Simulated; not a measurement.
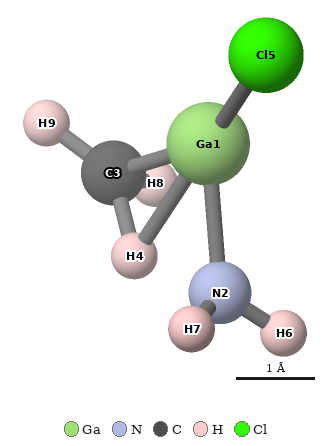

The input geometry (ball-and-stick view, seen at a tilt; atoms are numbered from 1 in the order of the input). Sticks mark near contacts.

Geometry relaxation of CH5ClGaN (part 1 of 3)

CH5ClGaN, computed with RKS PBE0-D4/def2-TZVP.

The geometry is a transition state displaced along its imaginary mode. The reaction was set up to form N2–H4 and to break Ga1–N2 and C3–H4 (atoms counted from 1 in the order of the input); sticks are drawn by distance alone. Figures and captions count atoms from 1; the log counts them from 0 in places.

## The input
```yaml
crystal:
  periodic: [false, false, false]
  atoms:
    - {symbol: Ga, position_ang: [-0.323069, 0.683480, 0.684626]}
    - {symbol: N, position_ang: [1.292064, -0.157006, 0.062896]}
    - {symbol: C, position_ang: [-1.168736, -0.369486, -0.677837]}
    - {symbol: H, position_ang: [-0.012944, -0.735190, -0.625417]}
    - {symbol: Cl, position_ang: [-0.244313, 1.687390, 2.557437]}
    - {symbol: H, position_ang: [1.997793, 0.323716, -0.496953]}
    - {symbol: H, position_ang: [1.767113, -0.804432, 0.676070]}
    - {symbol: H, position_ang: [-1.131299, 0.134466, -1.636467]}
    - {symbol: H, position_ang: [-2.176510, -0.763038, -0.544354]}
basis:
  gaussian: {orbitals: def2-TZVP}
hamiltonian: {xc: pbe0, dispersion: d4}
relax: {f_tol: 0.005, max_steps: 200}
```

Run on 4 threads of Arm Neoverse N1, 23 GiB of memory available, shared host.

Launched with:
```bash
dft run in.yaml --threads 4 --pin off --events-out ev --progress --plain --max-ram 9574MiB
```

## What the program printed
```
Functional definition: PBE0
  name "PBE0"
  cite "Adamo & Barone, J. Chem. Phys. 110, 6158 (1999) doi:10.1063/1.478522"
  cite "Perdew, Burke & Ernzerhof, Phys. Rev. Lett. 77, 3865 (1996) doi:10.1103/PhysRevLett.77.3865"
  parent pbe
  parameter a = 0.25
  parameter kappa = 0.804
  parameter beta = 0.06672455060314922
  exchange = (1 - a)*pbe_x(kappa = kappa, mu = beta*pi^2/3) + a*exact_x
  correlation = pbe_c(beta = beta)
1236 factors; their error is unknown
mean field evaluation 1: about -67483.6476 eV, gradient 8.0e1 eV
mean field evaluation 2: about -67435.7172 eV, gradient 1.4e2 eV
mean field evaluation 4: about -67496.2369 eV, gradient 1.1e1 eV
mean field evaluation 8: about -67496.5150 eV, gradient 2.4e-1 eV
mean field evaluation 16: about -67496.7334 eV, gradient 3.2e-4 eV
mean field -67496.73340041 eV, -2480.4592015358 hartree, gradient 2.8e-5 eV, S^2 0.000000; 0 other end points of the search recorded, 0 dependent functions left out
the calculation of the forces begins
reference -67496.73343097 eV, -2480.4592026592 hartree; 33, 33 occupied and 144, 144 virtual orbitals, 1236 factors
relax step   1: F+E_penalty+E_count = -67496.89073916 eV  Δ(F+E_penalty+E_count) = +0.000e0 eV  max|allowed force component| = 2.221e0 eV/Å  Δτ_max = 0.0000 Å  (30 SCF iters, accepted)
these checks for a lower state are left out or cut short: starts, cluster_reference, orbital_swaps, neighbouring_geometries, increment
1236 factors; their error is unknown
mean field -67497.34328755 eV, -2480.4816144749 hartree, gradient 1.7e-5 eV, S^2 0.000000; 0 other end points of the search recorded, 0 dependent functions left out
[... from here on the field's lines of each further geometry are left out, up to the last ...]
relax step   2: F+E_penalty+E_count = -67497.49932995 eV  Δ(F+E_penalty+E_count) = -6.086e-1 eV  max|allowed force component| = 2.840e0 eV/Å  Δτ_max = 0.1939 Å  (37 SCF iters, accepted)
relax step   3: F+E_penalty+E_count = -67498.01781179 eV  Δ(F+E_penalty+E_count) = -5.185e-1 eV  max|allowed force component| = 2.029e0 eV/Å  Δτ_max = 0.1948 Å  (30 SCF iters, accepted)
relax step   4: F+E_penalty+E_count = -67498.34102588 eV  Δ(F+E_penalty+E_count) = -3.232e-1 eV  max|allowed force component| = 1.085e0 eV/Å  Δτ_max = 0.1947 Å  (31 SCF iters, accepted)
relax step   5: F+E_penalty+E_count = -67498.58989616 eV  Δ(F+E_penalty+E_count) = -2.489e-1 eV  max|allowed force component| = 8.225e-1 eV/Å  Δτ_max = 0.2000 Å  (29 SCF iters, accepted)
relax step   6: F+E_penalty+E_count = -67498.77305593 eV  Δ(F+E_penalty+E_count) = -1.832e-1 eV  max|allowed force component| = 5.606e-1 eV/Å  Δτ_max = 0.1947 Å  (29 SCF iters, accepted)
relax step   7: F+E_penalty+E_count = -67498.89566346 eV  Δ(F+E_penalty+E_count) = -1.226e-1 eV  max|allowed force component| = 4.929e-1 eV/Å  Δτ_max = 0.2000 Å  (28 SCF iters, accepted)
relax step   8: F+E_penalty+E_count = -67498.99178446 eV  Δ(F+E_penalty+E_count) = -9.612e-2 eV  max|allowed force component| = 7.786e-1 eV/Å  Δτ_max = 0.1991 Å  (28 SCF iters, accepted)
relax step   9: F+E_penalty+E_count = -67499.11372962 eV  Δ(F+E_penalty+E_count) = -1.219e-1 eV  max|allowed force component| = 5.312e-1 eV/Å  Δτ_max = 0.1999 Å  (35 SCF iters, accepted)
relax step  10: F+E_penalty+E_count = -67499.19017535 eV  Δ(F+E_penalty+E_count) = -7.645e-2 eV  max|allowed force component| = 3.072e-1 eV/Å  Δτ_max = 0.2000 Å  (28 SCF iters, accepted)
relax step  11: F+E_penalty+E_count = -67499.23729882 eV  Δ(F+E_penalty+E_count) = -4.712e-2 eV  max|allowed force component| = 2.788e-1 eV/Å  Δτ_max = 0.2000 Å  (35 SCF iters, accepted)
relax step  12: F+E_penalty+E_count = -67499.23820296 eV  Δ(F+E_penalty+E_count) = -9.041e-4 eV  max|allowed force component| = 2.883e-1 eV/Å  Δτ_max = 0.0108 Å  (32 SCF iters, accepted)
relax step  13: F+E_penalty+E_count = -67499.23631630 eV  Δ(F+E_penalty+E_count) = +1.887e-3 eV  max|allowed force component| = 6.611e-1 eV/Å  Δτ_max = 0.0867 Å  (30 SCF iters, rejected (line search))
relax step  14: F+E_penalty+E_count = -67499.24563572 eV  Δ(F+E_penalty+E_count) = -7.433e-3 eV  max|allowed force component| = 4.005e-2 eV/Å  Δτ_max = 0.0433 Å  (30 SCF iters, accepted)
relax step  15: F+E_penalty+E_count = -67499.24718271 eV  Δ(F+E_penalty+E_count) = -1.547e-3 eV  max|allowed force component| = 8.704e-2 eV/Å  Δτ_max = 0.0510 Å  (29 SCF iters, accepted)
relax step  16: F+E_penalty+E_count = -67499.24750857 eV  Δ(F+E_penalty+E_count) = -3.259e-4 eV  max|allowed force component| = 2.650e-2 eV/Å  Δτ_max = 0.0253 Å  (31 SCF iters, accepted)
relax step  17: F+E_penalty+E_count = -67499.24764717 eV  Δ(F+E_penalty+E_count) = -1.386e-4 eV  max|allowed force component| = 4.086e-2 eV/Å  Δτ_max = 0.0243 Å  (30 SCF iters, accepted)
relax step  18: F+E_penalty+E_count = -67499.24784235 eV  Δ(F+E_penalty+E_count) = -1.952e-4 eV  max|allowed force component| = 4.879e-2 eV/Å  Δτ_max = 0.0302 Å  (29 SCF iters, accepted)
relax step  19: F+E_penalty+E_count = -67499.24807477 eV  Δ(F+E_penalty+E_count) = -2.324e-4 eV  max|allowed force component| = 7.280e-2 eV/Å  Δτ_max = 0.0361 Å  (30 SCF iters, accepted)
relax step  20: F+E_penalty+E_count = -67499.24839300 eV  Δ(F+E_penalty+E_count) = -3.182e-4 eV  max|allowed force component| = 6.859e-2 eV/Å  Δτ_max = 0.0285 Å  (31 SCF iters, accepted)
relax step  21: F+E_penalty+E_count = -67499.24863812 eV  Δ(F+E_penalty+E_count) = -2.451e-4 eV  max|allowed force component| = 9.266e-2 eV/Å  Δτ_max = 0.0576 Å  (29 SCF iters, accepted)
relax step  22: F+E_penalty+E_count = -67499.24890975 eV  Δ(F+E_penalty+E_count) = -2.716e-4 eV  max|allowed force component| = 1.119e-1 eV/Å  Δτ_max = 0.0424 Å  (30 SCF iters, accepted)
relax step  23: F+E_penalty+E_count = -67499.24962150 eV  Δ(F+E_penalty+E_count) = -7.117e-4 eV  max|allowed force component| = 8.035e-2 eV/Å  Δτ_max = 0.0244 Å  (30 SCF iters, accepted)
relax step  24: F+E_penalty+E_count = -67499.25050328 eV  Δ(F+E_penalty+E_count) = -8.818e-4 eV  max|allowed force component| = 1.797e-2 eV/Å  Δτ_max = 0.0355 Å  (29 SCF iters, accepted)
relax step  25: F+E_penalty+E_count = -67499.25111020 eV  Δ(F+E_penalty+E_count) = -6.069e-4 eV  max|allowed force component| = 3.954e-2 eV/Å  Δτ_max = 0.0569 Å  (30 SCF iters, accepted)
relax step  26: F+E_penalty+E_count = -67499.24807146 eV  Δ(F+E_penalty+E_count) = +3.039e-3 eV  max|allowed force component| = 2.847e-1 eV/Å  Δτ_max = 0.1205 Å  (30 SCF iters, rejected (line search))
relax step  27: F+E_penalty+E_count = -67499.25113620 eV  Δ(F+E_penalty+E_count) = -2.600e-5 eV  max|allowed force component| = 7.572e-2 eV/Å  Δτ_max = 0.0246 Å  (31 SCF iters, accepted)
relax step  28: F+E_penalty+E_count = -67499.25171556 eV  Δ(F+E_penalty+E_count) = -5.794e-4 eV  max|allowed force component| = 2.959e-2 eV/Å  Δτ_max = 0.0299 Å  (30 SCF iters, accepted)
relax step  29: F+E_penalty+E_count = -67499.25206130 eV  Δ(F+E_penalty+E_count) = -3.457e-4 eV  max|allowed force component| = 4.709e-2 eV/Å  Δτ_max = 0.0482 Å  (30 SCF iters, accepted)
relax step  30: F+E_penalty+E_count = -67499.25229137 eV  Δ(F+E_penalty+E_count) = -2.301e-4 eV  max|allowed force component| = 5.921e-2 eV/Å  Δτ_max = 0.0276 Å  (30 SCF iters, accepted)
relax step  31: F+E_penalty+E_count = -67499.25258663 eV  Δ(F+E_penalty+E_count) = -2.953e-4 eV  max|allowed force component| = 5.399e-2 eV/Å  Δτ_max = 0.0320 Å  (30 SCF iters, accepted)
relax step  32: F+E_penalty+E_count = -67499.25281107 eV  Δ(F+E_penalty+E_count) = -2.244e-4 eV  max|allowed force component| = 5.380e-2 eV/Å  Δτ_max = 0.0433 Å  (29 SCF iters, accepted)
relax step  33: F+E_penalty+E_count = -67499.25307215 eV  Δ(F+E_penalty+E_count) = -2.611e-4 eV  max|allowed force component| = 5.034e-2 eV/Å  Δτ_max = 0.0211 Å  (31 SCF iters, accepted)
relax step  34: F+E_penalty+E_count = -67499.25324370 eV  Δ(F+E_penalty+E_count) = -1.715e-4 eV  max|allowed force component| = 3.474e-2 eV/Å  Δτ_max = 0.0172 Å  (31 SCF iters, accepted)
relax step  35: F+E_penalty+E_count = -67499.25340705 eV  Δ(F+E_penalty+E_count) = -1.634e-4 eV  max|allowed force component| = 1.559e-2 eV/Å  Δτ_max = 0.0262 Å  (31 SCF iters, accepted)
relax step  36: F+E_penalty+E_count = -67499.25348157 eV  Δ(F+E_penalty+E_count) = -7.451e-5 eV  max|allowed force component| = 1.239e-2 eV/Å  Δτ_max = 0.0248 Å  (30 SCF iters, accepted)
relax step  37: F+E_penalty+E_count = -67499.25351517 eV  Δ(F+E_penalty+E_count) = -3.360e-5 eV  max|allowed force component| = 1.548e-2 eV/Å  Δτ_max = 0.0217 Å  (31 SCF iters, accepted)
relax step  38: F+E_penalty+E_count = -67499.25353861 eV  Δ(F+E_penalty+E_count) = -2.344e-5 eV  max|allowed force component| = 1.884e-2 eV/Å  Δτ_max = 0.0267 Å  (31 SCF iters, accepted)
relax step  39: F+E_penalty+E_count = -67499.25354027 eV  Δ(F+E_penalty+E_count) = -1.662e-6 eV  max|allowed force component| = 7.019e-3 eV/Å  Δτ_max = 0.0060 Å  (32 SCF iters, accepted)
relax step  40: F+E_penalty+E_count = -67499.25355254 eV  Δ(F+E_penalty+E_count) = -1.227e-5 eV  max|allowed force component| = 5.017e-3 eV/Å  Δτ_max = 0.0049 Å  (32 SCF iters, accepted)
the calculation of the forces begins
reference -67499.09776370 eV, -2480.5460902842 hartree; 33, 33 occupied and 144, 144 virtual orbitals, 1236 factors
relax step  41: F+E_penalty+E_count = -67499.25355709 eV  Δ(F+E_penalty+E_count) = -4.558e-6 eV  max|allowed force component| = 2.427e-3 eV/Å  Δτ_max = 0.0087 Å  (32 SCF iters, accepted)
1236 factors; their error is unknown
mean field evaluation 320: about -67499.0977 eV, gradient 3.1e-4 eV
```

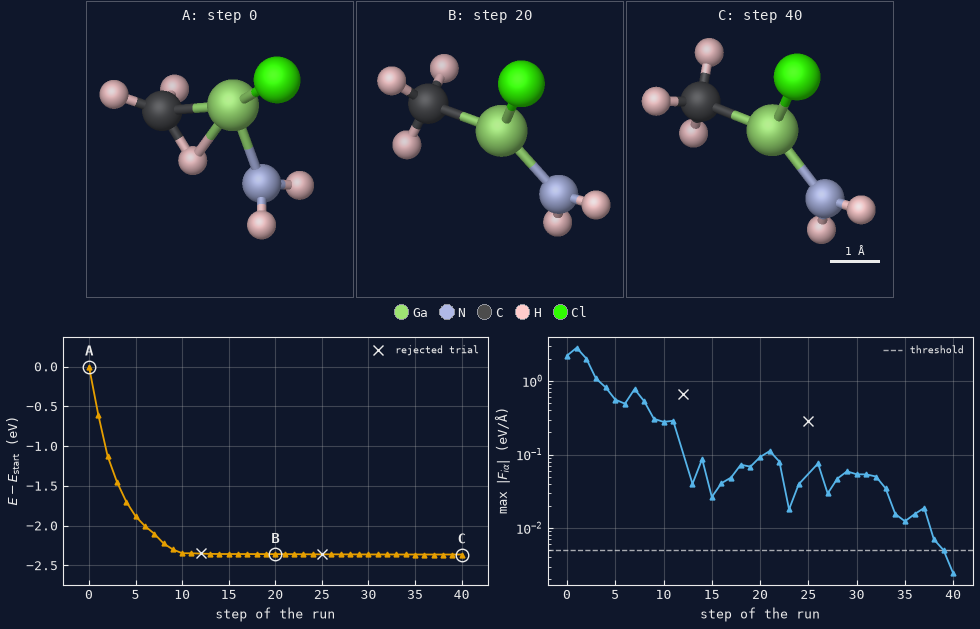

Frames of the relaxation (ball-and-stick view, seen at a tilt) above the curves, on which the letters mark them (the first geometry is step 0 here and step 1 in the log).

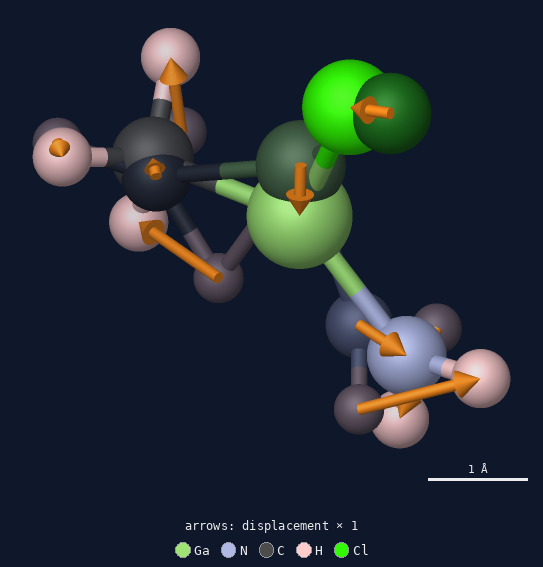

Start (faint) and end (solid) with the displacements as orange arrows, at true length (ball-and-stick view, seen at a tilt). The two geometries are laid on each other by the best rigid fit. The largest move after the best rigid fit is that of H7, 1.34 Å. By element the largest moves are H 1.34 Å, N 0.66 Å, Ga 0.58 Å, Cl 0.53 Å, C 0.24 Å. Among the contacts that change: Ga1–H4 1.956 → 2.556 Å, C3–H4 1.213 → 1.090 Å, Ga1–N2 1.924 → 1.804 Å, Ga1–Cl5 2.126 → 2.159 Å. Among the angles that change: N2–Ga1–C3 84.3° → 128.1°, Ga1–C3–H4 73.4° → 111.5°, C3–Ga1–Cl5 154.3° → 119.7°. Over 40 geometry steps the energy falls by 2.363 eV. Largest force component: 2.2 eV/Å at the start, 0.0024 eV/Å at the end. The line search rejected the trial steps at points 12, 25 (counted from 0) and went back. (Atoms are counted from 1 in the order of the input.)

```
mean field -67499.09773338 eV, -2480.5460891698 hartree, gradient 3.7e-5 eV, S^2 0.000000; 1 other end points of the search recorded, 0 dependent functions left out
the calculation of the forces begins
reference -67499.09776370 eV, -2480.5460902842 hartree; 33, 33 occupied and 144, 144 virtual orbitals, 1236 factors
Total energy: -67499.25358742 eV, -2480.5518167003 hartree
Atom 0 at     0.040858     0.291353     0.468735 Å, force    -0.000632     0.002055     0.000944 eV/Å
Atom 1 at     1.815630    -0.032567     0.439444 Å, force     0.002260    -0.000182     0.000562 eV/Å
Atom 2 at    -1.306565    -0.290695    -0.809049 Å, force    -0.002428    -0.001511    -0.001590 eV/Å
Atom 3 at    -0.866558    -0.882214    -1.612457 Å, force    -0.000931     0.001140     0.001336 eV/Å
Atom 4 at    -0.544541     1.479551     2.174112 Å, force     0.000353    -0.000815    -0.000972 eV/Å
Atom 5 at     2.286483    -0.566373    -0.270004 Å, force    -0.001510     0.000919     0.000816 eV/Å
Atom 6 at     2.441928     0.311023     1.146963 Å, force     0.000069    -0.000877    -0.000803 eV/Å
Atom 7 at    -1.804815     0.579704    -1.239413 Å, force     0.001317    -0.002133     0.001236 eV/Å
Atom 8 at    -2.062321    -0.889881    -0.298330 Å, force     0.001501     0.001405    -0.001529 eV/Å
Dipole moment:     0.200868    -0.329933    -0.463010 e Å
```

## Trajectory as extended XYZ (Å, eV, eV/Å), 41 frames, from step=1 to step=41
```
9
Properties=species:S:1:pos:R:3:forces:R:3 step=1 energy=-67496.89074
Ga   -0.3231    0.6835    0.6846    0.4758   0.0439   0.0881
N     1.2921   -0.1570    0.0629    1.5280   0.6823   0.0479
C    -1.1687   -0.3695   -0.6778    0.1710   0.4287  -0.2425
H    -0.0129   -0.7352   -0.6254   -2.2208  -1.3286  -0.3926
Cl   -0.2443    1.6874    2.5574   -0.1557   0.1348   0.0795
H     1.9978    0.3237   -0.4970   -0.1655  -0.0463   0.4656
H     1.7671   -0.8044    0.6761    0.1561   0.0734   0.1397
H    -1.1313    0.1345   -1.6365   -0.1767   0.5083  -0.3074
H    -2.1765   -0.7630   -0.5444    0.3878  -0.4964   0.1217
```
